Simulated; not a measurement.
# MoN (doublet): the correlation ladder, def2-SVP

How much of the correlation energy of MoN (doublet) does each wave-function method recover here?

The runs use an electronic-structure code, Gaussian basis; def2-SVP, core rule «outside noble gas», up to 5 orbitals frozen.

The runs, in order: UHF; CCSD(T) on ROHF; CCSD(T) on UHF; CISD as a restricted active space (open shells left free, so some higher excitations enter); CCSDT(Q) on ROHF; CCSDT(Q) on UHF; CASSCF and MRCISD+Q, 11 electrons in 10 orbitals; CASSCF and NEVPT4(SD), 11 electrons in 10 orbitals; CASSCF and NEVPT2, 11 electrons in 10 orbitals.

18 further runs of the same task are left out: 4 for a known fault of the program, 6 that didn't finish, 8 set aside as unsound or not needed. Runs told in other sessions of the task aren't counted.

## Step 1: What is computed

The geometry is a PBE0/def2-TZVP stationary point (not a proven minimum). No spin-orbit coupling is included. Elements past krypton take def2 core potentials.

2 atoms, charge 0, spin multiplicity 2.

Atoms are counted from 1 here; the program's logs count them from 0.

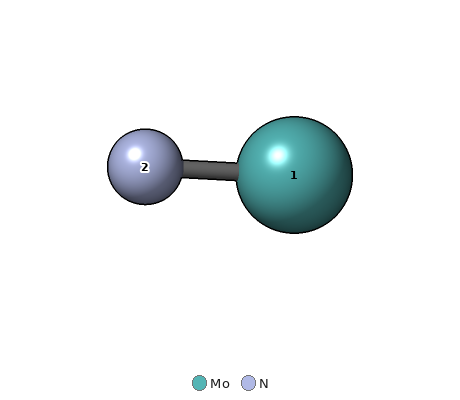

The structure; molybdenum teal, nitrogen light blue; atoms are numbered from 1 in the order of the file.

Geometry (Å):

```xyz
2
charge 0, multiplicity 2
Mo    0.00000    0.00000    0.00000
N     0.00000    0.00000    1.60180
```

In the tables R marks a restricted open-shell determinant and U an unrestricted one; 'valence' is the active space of 11 electrons in 10 orbitals; energies count from the table's Hartree-Fock row.

## Step 2: UHF

in.yaml

```yaml
crystal:
  periodic: [false, false, false]
  atoms:
    - {symbol: Mo, position_ang: [0.000000, 0.000000, 0.000000]}
    - {symbol: N, position_ang: [0.000000, 0.000000, 1.601800]}
basis:
  gaussian: {orbitals: def2-SVP}
magnetization: {spin_polarized: true, initial_magnetization: 1}
hamiltonian: {xc: hf}
output: {orbitals: {seedname: orbitals}}
```

Command:

```
$ dft run in.yaml --threads 1 --pin off --events-out ev --progress --plain --max-ram 2393MiB
```

Log (excerpt; [...] marks lines left out):

```text
Functional definition: HF
  name "HF"
  cite "Fock, Z. Phys. 61, 126 (1930) doi:10.1007/BF01340294"
  parent pbe
[...]
469 factors; integrals over basis functions are off by at most 1.4e-3 eV
[...]
mean field -3315.37317265 eV, -121.8377168541 hartree, gradient 1.6e-5 eV, S^2 2.380258; 11 other end points of the search recorded, 0 dependent functions left out
reference -3315.37317265 eV, -121.8377168541 hartree; 11, 10 occupied and 34, 35 virtual orbitals, 469 factors
Total energy: -3315.37317265 eV, -121.8377168541 hartree
```

It took 2.6 s on 1 thread of Arm Neoverse V1, shared host.

From the report: ⟨S²⟩ of the determinant 2.380 (pure doublet: 0.75). The determinant of HF (⟨S²⟩ 2.38) is far from a pure spin state, so its energy mixes those of several spin states; that is harmless only where they are near-degenerate.

## Step 3: CCSD(T) on ROHF

in.yaml

```yaml
crystal:
  periodic: [false, false, false]
  atoms:
    - {symbol: Mo, position_ang: [0.000000, 0.000000, 0.000000]}
    - {symbol: N, position_ang: [0.000000, 0.000000, 1.601800]}
basis:
  gaussian: {orbitals: def2-SVP}
magnetization: {spin_polarized: false, initial_magnetization: 1}
correlation: {method: ccsd_t, electrons: outside_noble_gas}
```

Same command.

Log (excerpt; [...] marks lines left out):

```text
Functional definition: HF
  name "HF"
  cite "Fock, Z. Phys. 61, 126 (1930) doi:10.1007/BF01340294"
  parent pbe
[...]
469 factors; integrals over basis functions are off by at most 1.4e-3 eV
[...]
mean field -3314.13545379 eV, -121.7922315249 hartree, gradient 2.3e-6 eV, S^2 0.750000; 20 other end points of the search recorded, 0 dependent functions left out
[...]
determinant -3314.13545379 eV, -121.7922315249 hartree, with singles and doubles -3323.04029136 eV, -122.1194782699 hartree
determinant -3313.58725509 eV, -121.7720855943 hartree, with singles and doubles -3322.61808100 eV, -122.1039623252 hartree
determinant -3313.19077986 eV, -121.7575153986 hartree, with singles and doubles -3322.72539037 eV, -122.1079058719 hartree
determinant -3313.14999571 eV, -121.7560166085 hartree, with singles and doubles -3322.83227643 eV, -122.1118338624 hartree
[...]
determinant -3313.58725509 eV, -121.7720855943 hartree, with singles and doubles -3322.61914434 eV, -122.1040014025 hartree
determinant -3313.19077986 eV, -121.7575153986 hartree, with singles and doubles -3322.72519516 eV, -122.1078986980 hartree
determinant -3313.14999571 eV, -121.7560166085 hartree, with singles and doubles -3322.73002933 eV, -122.1080763507 hartree
unrestricted determinant -3315.37317265 eV, -121.8377168541 hartree, S^2 2.3803
5 core orbitals not correlated: weight in the atoms' cores, before any rotation towards them, 0.981 or more for the frozen orbitals, at most 0.014 for the correlated occupied ones
reference -3314.13545379 eV, -121.7922315249 hartree; 6, 5 occupied and 34, 35 virtual orbitals, 469 factors
second order -9.91173121 eV of doubles, -0.00562311 eV of singles
cycle   1  -8.90977296 eV  change    6.3e-7 eV  update   3.1e-6
perturbative correction -0.55354417 eV, -0.0203423731 hartree
Total energy: -3323.59877092 eV, -122.1400020152 hartree
```

Run time: 14 s. Hardware: 1 thread of Arm Neoverse V1, shared host.

From the report: correlation -9.4633 eV; T1 0.036; largest double amplitude 0.11.

## Step 4: CCSD(T) on UHF

in.yaml, as its differences from that of step 3:

```diff
@@ -7,3 +7,3 @@
   gaussian: {orbitals: def2-SVP}
-magnetization: {spin_polarized: false, initial_magnetization: 1}
+magnetization: {spin_polarized: true, initial_magnetization: 1}
 correlation: {method: ccsd_t, electrons: outside_noble_gas}
```

The command is unchanged.

Log (excerpt; [...] marks lines left out):

```text
Functional definition: HF
  name "HF"
  cite "Fock, Z. Phys. 61, 126 (1930) doi:10.1007/BF01340294"
  parent pbe
[...]
469 factors; integrals over basis functions are off by at most 1.4e-3 eV
[...]
mean field -3315.37317265 eV, -121.8377168541 hartree, gradient 8.5e-6 eV, S^2 2.380259; 30 other end points of the search recorded, 0 dependent functions left out
determinant -3315.37317265 eV, -121.8377168541 hartree, with singles and doubles -3323.85724068 eV, -122.1495006035 hartree
determinant -3315.04118851 eV, -121.8255166620 hartree, with singles and doubles -3323.83320807 eV, -122.1486174217 hartree
determinant -3314.24034752 eV, -121.7960862985 hartree, with singles and doubles -3323.04962112 eV, -122.1198211321 hartree
determinant -3313.82655299 eV, -121.7808796299 hartree, with singles and doubles -3322.67256359 eV, -122.1059645236 hartree
[...]
determinant -3315.37317265 eV, -121.8377168541 hartree, with singles and doubles -3323.95601428 eV, -122.1531304665 hartree
determinant -3315.04118851 eV, -121.8255166620 hartree, with singles and doubles -3323.98490807 eV, -122.1541922935 hartree
[...]
5 core orbitals not correlated: weight in the atoms' cores, before any rotation towards them, 0.975 or more for the frozen orbitals, at most 0.019 for the correlated occupied ones
reference -3315.04118851 eV, -121.8255166620 hartree; 6, 5 occupied and 34, 35 virtual orbitals, 469 factors
second order -8.81658369 eV of doubles, -0.00000000 eV of singles
cycle   1  -8.94372146 eV  change   -1.9e-6 eV  update   3.3e-6
[...]
cycle   6  -8.94370623 eV  change    2.5e-6 eV  update   9.5e-7
perturbative correction -0.69713127 eV, -0.0256191018 hartree
WARN: the results are in doubt because among natural orbitals the method converges to other amplitudes
Total energy: -3324.68202602 eV, -122.1798109057 hartree
In doubt: among natural orbitals the method converges to other amplitudes
```

Run time: 20 s. Hardware: 1 thread of Arm Neoverse V1, shared host.

From the report: ⟨S²⟩ of the determinant 2.061 (pure doublet: 0.75); correlation -9.6408 eV; T1 0.070; largest double amplitude 0.30. The determinant of CCSD(T) (⟨S²⟩ 2.06) is far from a pure spin state, so its energy mixes those of several spin states; high orders of coupled cluster remove much of that, low ones don't. Mind the lines of doubt at the end of the log.

## Step 5: CISD as a restricted active space (open shells left free, so some higher excitations enter)

in.yaml

```yaml
crystal:
  periodic: [false, false, false]
  atoms:
    - {symbol: Mo, position_ang: [0.000000, 0.000000, 0.000000]}
    - {symbol: N, position_ang: [0.000000, 0.000000, 1.601800]}
basis:
  gaussian: {orbitals: def2-SVP}
magnetization: {spin_polarized: false, initial_magnetization: 1}
correlation: {active_space: {ras: {orbitals: [5, 1, 34], electrons: 11, max_holes: 2, max_particles: 2}, fixed_orbitals: true}}
```

Same command.

Log (excerpt; [...] marks lines left out):

```text
Functional definition: HF
  name "HF"
  cite "Fock, Z. Phys. 61, 126 (1930) doi:10.1007/BF01340294"
  parent pbe
[...]
469 factors; integrals over basis functions are off by at most 1.4e-3 eV
[...]
mean field -3314.13545379 eV, -121.7922315249 hartree, gradient 2.3e-6 eV, S^2 0.750000; 15 other end points of the search recorded, 0 dependent functions left out
reference -3314.13545379 eV, -121.7922315249 hartree; 11, 10 occupied and 34, 35 virtual orbitals, 469 factors
state -3322.16178098 eV, -122.0871936087 hartree
Total energy: -3322.16178098 eV, -122.0871936087 hartree
```

It took 4.3 s on 1 thread of Arm Neoverse V1, shared host.

From the report: 20,088 determinants.

## Step 6: CCSDT(Q) on ROHF

in.yaml, as its differences from that of step 5:

```diff
@@ -8,2 +8,2 @@
 magnetization: {spin_polarized: false, initial_magnetization: 1}
-correlation: {active_space: {ras: {orbitals: [5, 1, 34], electrons: 11, max_holes: 2, max_particles: 2}, fixed_orbitals: true}}
+correlation: {method: ccsdt_q, electrons: outside_noble_gas}
```

Same command.

Log (excerpt; [...] marks lines left out):

```text
Functional definition: HF
  name "HF"
  cite "Fock, Z. Phys. 61, 126 (1930) doi:10.1007/BF01340294"
  parent pbe
[...]
801 factors; integrals over basis functions are off by at most 1.2e-7 eV
[...]
mean field -3314.13551902 eV, -121.7922339222 hartree, gradient 2.3e-6 eV, S^2 0.750000; 18 other end points of the search recorded, 0 dependent functions left out
[...]
determinant -3314.13551902 eV, -121.7922339222 hartree, with singles and doubles -3323.04034874 eV, -122.1194803784 hartree
determinant -3313.58733482 eV, -121.7720885245 hartree, with singles and doubles -3322.61813651 eV, -122.1039643655 hartree
determinant -3313.19083810 eV, -121.7575175387 hartree, with singles and doubles -3322.72544035 eV, -122.1079077086 hartree
determinant -3313.15005726 eV, -121.7560188707 hartree, with singles and doubles -3322.83231976 eV, -122.1118354547 hartree
[...]
determinant -3313.58733482 eV, -121.7720885245 hartree, with singles and doubles -3322.61919966 eV, -122.1040034353 hartree
determinant -3313.19083810 eV, -121.7575175387 hartree, with singles and doubles -3322.72524436 eV, -122.1079005063 hartree
determinant -3313.15005726 eV, -121.7560188707 hartree, with singles and doubles -3322.73008686 eV, -122.1080784646 hartree
unrestricted determinant -3315.37322888 eV, -121.8377189205 hartree, S^2 2.3802
5 core orbitals not correlated: weight in the atoms' cores, before any rotation towards them, 0.981 or more for the frozen orbitals, at most 0.014 for the correlated occupied ones
reference -3314.13551902 eV, -121.7922339222 hartree; 6, 5 occupied and 34, 35 virtual orbitals, 801 factors
second order -9.91172758 eV of doubles, -0.00562312 eV of singles
cycle   1  -7.83717701 eV  change     2.1e0 eV  update   2.3e-1
[...]
cycle   9  -9.47910731 eV  change   -3.1e-7 eV  update   1.7e-7
perturbative correction -0.09492898 eV, -0.0034885756 hartree
Total energy: -3323.70955531 eV, -122.1440732662 hartree
```

It took 98 s on 1 thread of Arm Neoverse V1, shared host; peak memory 0.64 GiB.

From the report: correlation -9.5740 eV; T1 0.033; largest double amplitude 0.34.

(Continued in part 2 of 2.)
